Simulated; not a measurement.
## Single-point calculation of Ta

- system: Ta (10 atoms in the cell)
- method: DFT PBEsol, scalar-relativistic, plane waves, PAW, no spin polarisation

The structure derives from an entry of the Crystallography Open Database. It belongs to a series of runs on one base structure; here: bulk in the cell of the (2 1 0) plane. Figures and captions count atoms from 1; the log counts them from 0 in places.

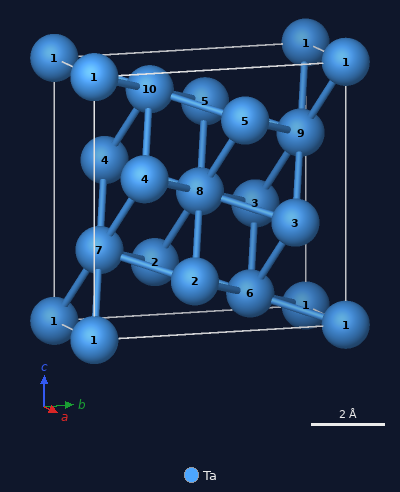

The input geometry (ball-and-stick view of the cell of the calculation, seen slightly off an axis; atoms are numbered from 1 in the order of the input). An atom can appear more than once, as a periodic image.

Input file
```yaml
crystal:
  lattice:
    - [3.2805195247, 0.0, 0.0]
    - [0.0, 7.3354646586, 0.0]
    - [0.0, 0.0, 7.3354646586]
  atoms:
    - { symbol: Ta, position: [0.0, 0.0, 0.0] }
    - { symbol: Ta, position: [0.0, 0.4, 0.2] }
    - { symbol: Ta, position: [0.0, 0.8, 0.4] }
    - { symbol: Ta, position: [0.0, 0.2, 0.6] }
    - { symbol: Ta, position: [0.0, 0.6, 0.8] }
    - { symbol: Ta, position: [0.5, 0.7, 0.1] }
    - { symbol: Ta, position: [0.5, 0.1, 0.3] }
    - { symbol: Ta, position: [0.5, 0.5, 0.5] }
    - { symbol: Ta, position: [0.5, 0.9, 0.7] }
    - { symbol: Ta, position: [0.5, 0.3, 0.9] }
basis:
  ecutwfc: 420
kpoints:
  mp_grid: { grid: [10, 6, 6] }
hamiltonian:
  xc: pbesol
scf:
  occupations: { method: gaussian, width: 0.1 }
output:
  forces: true
  stress: true
  eigenvalues: true
```

Machine: 4 threads of Intel Xeon @ 2.50GHz (Skylake/Cascade Lake), 16 GiB of memory available, shared host.

Launch command:
```bash
dft run input.yaml --threads 4 --pin off --max-ram 11264MiB --backend cpu --events-out ev --progress --plain --runs-dir out
```

Log
```
Engine: dft, x86_64-unknown-linux-gnu
Pseudopotentials: kind: paw
Pseudopotential: Ta, paw, valence charge 13, recommended cutoff 420 eV (normal), Ta.paw
Functional definition: PBEsol
  exchange = pbesol_x
  correlation = pbesol_c
Crystal: 10 atoms, lattice volume = 176.522 Å³
Basis set: ecut = 420 eV, 3507 PW (Γ), exchange–correlation on 48×100×100 points (8 copies of the dense FFT grid, shifted against one another)
Bands: 78, of which v1, the nominal top of the filled ones, is band 65 counted from 1 (64 counted from 0)
Symmetry: 80 space group operations
Space group: Im-3m (ITA 229), of the structure as read, at distance tolerance 5.6e-5 Å
k-points: 66 of 360
Non-local potential: Ta, projectors of the file, l = 0: 3, l = 1: 2, l = 2: 2, l = 3: 1
PAW form: soft (Blöchl's): semilocal exchange-correlation on the pseudo side does not see the compensation charge
PAW frozen core: Ta, regenerated for the run's functional, and the local potential with it (the file was generated under x = pbe(κ = 0.804, μ = 0.2195149727645171), c = pbe(β = 0.06672455060314922))
PAW one-centre angular grid: Ta, 590 points (default); XC on 64 Gauss nodes
Initial density: superposition of atomic densities (neutral atoms: chi_scale 0, normalization atom), corrected by the library's trained network
Initial wavefunctions: pseudopotential atomic-orbital guess
Functional: x = pbesol(κ = 0.804, μ = 0.12345679012345678), c = pbesol(β = 0.046)
SCF iter   1: F=—  HF=-98065.022598 eV  |F-HF|=—  |Δ(HF+E_count)|=         —  Δρ=2.15e-3  dr2=2.22e-3  ethr=1.77e-3  ⟨swp⟩=6.1  Hψ=20118  notcnv=0  defer=9
preconditioner: auto → Kerker (q_TF=auto, 2.593 Å⁻¹)  [metal: Δε(μ)=0.012 eV  Ē_g=4.232 eV  σ=0.100 eV  W_gap=0.07  n_scr=54 (ndim 8)  ℏωp=19.8 eV  f_vac=0.000  D(μ)=13.70/eV (n_scr^D=150)]
SCF iter   2: F=—  HF=-98065.020623 eV  |F-HF|=—  |Δ(HF+E_count)|=   1.98e-3  Δρ=1.23e-3  dr2=8.18e-4  ethr=1.71e-6  ⟨swp⟩=2.3  Hψ=10034  notcnv=0  defer=13
SCF iter   3: F=—  HF=-98065.021156 eV  |F-HF|=—  |Δ(HF+E_count)|=   5.33e-4  Δρ=9.67e-5  dr2=6.53e-6  ethr=6.29e-7  ⟨swp⟩=1.0  Hψ=4828  notcnv=0  defer=13
SCF iter   4: F=—  HF=-98065.021204 eV  |F-HF|=—  |Δ(HF+E_count)|=   4.82e-5  Δρ=2.87e-5  dr2=3.38e-7  ethr=5.02e-9  ⟨swp⟩=2.2  Hψ=6045  notcnv=0  defer=13
iter 5 did not close the SCF: its close was put off for the readings that it lacked (scf_convergence_deferred on its scf_iter line)
SCF iter   5: F=-98065.021204 eV  HF=-98065.021204 eV  |F-HF|=4.37e-11  |Δ(HF+E_count)|=   3.24e-7  Δρ=2.59e-6  dr2=4.51e-9  ethr=2.60e-10  ⟨swp⟩=2.4  Hψ=7291  notcnv=0  defer=13
SCF iter   6: F=-98065.021204 eV  HF=-98065.021204 eV  |F-HF|=1.46e-11  |Δ(HF+E_count)|=  7.57e-10  Δρ=2.75e-7  dr2=5.94e-11  ethr=3.47e-12  ⟨swp⟩=7.3  Hψ=17703  notcnv=0
SCF 1 converged in 6 iterations: F = -98065.021204 eV  dr2 = 5.94e-11
  greatest PAW one-centre occupation: 1.000 electrons in one spin orbital (limit 2), on the Ta atom at site 9 (counted from 0), in its partial waves of l = 0
```

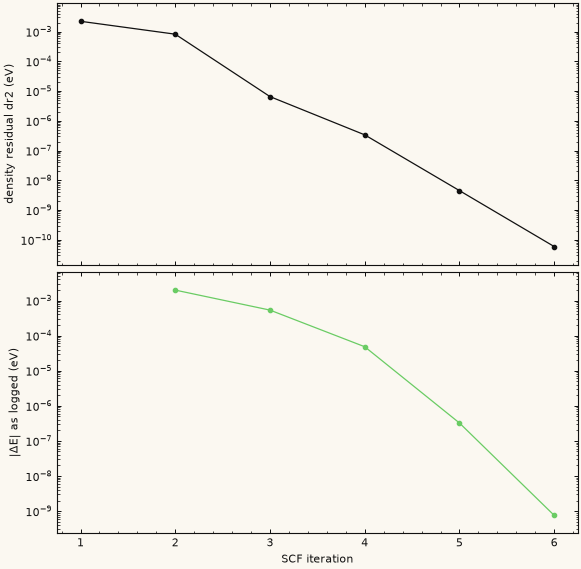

Convergence of the self-consistent field: density residual dr2 and size of the energy change against the SCF iteration. The residual falls at every step.

```
SCF converged after 6 iterations
Free energy (F): -98065.021204 eV
Harris-Foulkes:  -98065.021204 eV  (|F-HF|=1.46e-11)
Internal energy: -98064.952659 eV  (E = F + TS)
E sigma→0 (E₀):  -98064.986932 eV
Entropy (-TS):   -0.068545 eV (-6.854 meV/atom)
Fermi energy:    18.881908 eV
--- Per-component energies (eV) ---
  E_band       = -995.469011
  E_kinetic    = 3667.519767
  E_local      = -5384.516662  (includes V_loc(G=0)·N_el)
  E_nonlocal   = 177.677391
  E_hartree    = 1868.979366
  E_xc         = -2171.764428
  E_vxc        = -2040.635615  (∫ρ·V_xc dr)
  E_paw        = -82726.787832  (= ΣΔE_a)
  E_vpaw       = -1153.474119  (= ΣTr[D̂ρ^β])
  E_aug_tail   = 0.001370  (compensation charges beyond the density's cutoff)
  E_ewald      = -13498.198097
  E_core_change = 2.136465  (= ΣΔE_core)
  E_smearing   = -0.068545  (= −TS)
  E_closure    = 0.000000  (closes the sum)
  Σ components = -98065.021204   (vs F -98065.021204, Δ=0.00e0)
--- Forces (eV/Å), atoms counted from 1 ---
  atom   1  Ta     0.00000000    -0.00000000     0.00000000
  atom   2  Ta    -0.00000000     0.00000000    -0.00000000
  atom   3  Ta     0.00000000    -0.00000000    -0.00000000
  atom   4  Ta     0.00000000     0.00000000    -0.00000000
  atom   5  Ta    -0.00000000     0.00000000     0.00000000
  atom   6  Ta     0.00000000     0.00000000    -0.00000000
  atom   7  Ta     0.00000000    -0.00000000     0.00000000
  atom   8  Ta    -0.00000000    -0.00000000     0.00000000
  atom   9  Ta     0.00000000     0.00000000    -0.00000000
  atom  10  Ta    -0.00000000     0.00000000     0.00000000
  max |Σ_I F_I| component: 8.26e-26 eV/Å
--- Stress (GPa, compression-positive) ---
        0.257780       0.000000      -0.000000
        0.000000       0.418574      -0.000000
       -0.000000       0.000000       0.418574
  P = ⅓ Tr σ = 0.3650 GPa (3.650 kbar)
--- Band table (eV; the first three rows and the last of 66) ---
  k-point 0: bands = ["-48.0976", "-48.0044", "-48.0044", "-48.0044", "-48.0044", "-47.9489", "-47.9489", "-47.9489", "-47.9489", "-47.8760", "-15.0514", "-15.0514", "-15.0514", "-15.0514", "-14.8894", "-14.8894", "-14.8882", "-14.8455", "-14.8455", "-14.8455", "-14.8455", "-14.5452", "-14.5452", "-14.5452", "-14.5452", "-14.3407", "-14.3407", "-14.3407", "-14.3407", "-14.3249", "-14.3249", "-14.3249", "-14.3249", "-14.1131", "-14.1131", "-14.1131", "-14.1131", "-14.0119", "-14.0119", "-14.0107", "10.9152", "14.2464", "14.2464", "14.2464", "14.2464", "14.9643", "14.9661", "15.7188", "15.7188", "15.7188", "15.7188", "17.4871", "17.4871", "17.4871", "17.4871", "18.3865", "18.3865", "18.3865", "18.3865", "18.5016", "18.5016", "18.5016", "18.5016", "19.2090", "19.2090", "19.2090", "19.2090", "19.6161", "19.6165", "19.6165", "20.9042", "20.9042", "20.9042", "20.9042", "21.4935", "21.4935", "21.4935", "21.4935"]
  k-point 1: bands = ["-48.0941", "-48.0268", "-48.0057", "-47.9989", "-47.9837", "-47.9664", "-47.9567", "-47.9452", "-47.9307", "-47.8786", "-15.1396", "-15.0618", "-15.0261", "-14.9985", "-14.9288", "-14.9178", "-14.8975", "-14.8759", "-14.8700", "-14.7703", "-14.6649", "-14.6297", "-14.5512", "-14.5225", "-14.4763", "-14.4655", "-14.3970", "-14.3928", "-14.3553", "-14.3112", "-14.2925", "-14.2486", "-14.2220", "-14.2144", "-14.1431", "-14.0855", "-14.0463", "-14.0423", "-14.0221", "-14.0152", "11.0427", "13.5207", "14.1073", "14.5056", "14.7808", "15.0380", "15.0610", "15.2203", "15.5569", "15.7373", "15.9927", "16.8435", "17.3070", "17.9195", "17.9674", "18.1244", "18.2724", "18.3293", "18.3995", "18.5176", "18.5825", "18.7311", "18.7616", "18.8294", "18.9892", "19.5502", "19.5947", "19.6437", "19.7244", "20.0975", "20.7375", "20.8117", "20.8158", "20.8643", "21.3875", "21.3938", "21.6629", "22.1757"]
  k-point 2: bands = ["-48.0842", "-48.0489", "-48.0023", "-47.9900", "-47.9819", "-47.9673", "-47.9664", "-47.9467", "-47.9133", "-47.8861", "-15.1821", "-15.1104", "-15.0538", "-14.9913", "-14.9797", "-14.9204", "-14.8402", "-14.8132", "-14.7927", "-14.7116", "-14.7062", "-14.6079", "-14.5387", "-14.4868", "-14.4740", "-14.4594", "-14.4404", "-14.3976", "-14.3968", "-14.3498", "-14.3182", "-14.2494", "-14.1755", "-14.1741", "-14.1446", "-14.1110", "-14.0610", "-14.0556", "-14.0250", "-14.0183", "11.4143", "12.7288", "14.1314", "14.7185", "14.8315", "15.0889", "15.2477", "15.3371", "15.3945", "15.5139", "15.8901", "16.2599", "17.5110", "17.7633", "18.0398", "18.1773", "18.2554", "18.3144", "18.4380", "18.5360", "18.6463", "18.8363", "18.9231", "19.0847", "19.3682", "19.5176", "19.6860", "20.0453", "20.0525", "20.2196", "20.4919", "20.9349", "21.1616", "21.2884", "21.3344", "21.5093", "21.5972", "21.9592"]
  k-point 65: bands = ["-47.9723", "-47.9723", "-47.9723", "-47.9723", "-47.9723", "-47.9723", "-47.9723", "-47.9723", "-47.9614", "-47.9614", "-15.1171", "-15.1171", "-15.1171", "-15.1171", "-15.1171", "-15.1171", "-15.1171", "-15.1171", "-14.6519", "-14.6519", "-14.6519", "-14.6519", "-14.6506", "-14.6506", "-14.4583", "-14.4583", "-14.4583", "-14.4583", "-14.4583", "-14.4583", "-14.4583", "-14.4583", "-14.1132", "-14.1132", "-14.1132", "-14.1132", "-14.1132", "-14.1132", "-14.1132", "-14.1132", "15.0072", "15.0072", "15.0072", "15.0072", "15.0072", "15.0072", "15.0072", "15.0072", "17.6581", "17.6581", "17.6581", "17.6581", "17.6584", "17.6584", "17.7416", "17.7416", "17.7416", "17.7416", "17.7416", "17.7416", "17.7416", "17.7416", "18.8304", "18.8304", "18.8304", "18.8304", "18.8304", "18.8304", "18.8304", "18.8304", "22.1752", "22.1752", "22.1752", "22.1752", "22.1752", "22.1752", "22.1752", "22.1752"]
```

Results in brief

- outcome: converged
- space group (tolerance 0.01 Å): Im-3m (229)
- electrons treated: 130
- free energy: −98065.0212 eV
- Fermi energy: 18.882 eV
- gap on the k-point mesh: none (metallic)
- pressure: 0.36 GPa
- largest force (length of the vector): under 0.001 eV/Å
- wall time: 11 s (CPU time 40 s)
- peak memory: 1 GiB

Remarks

Spin–orbit coupling is left out, which matters for Ta.
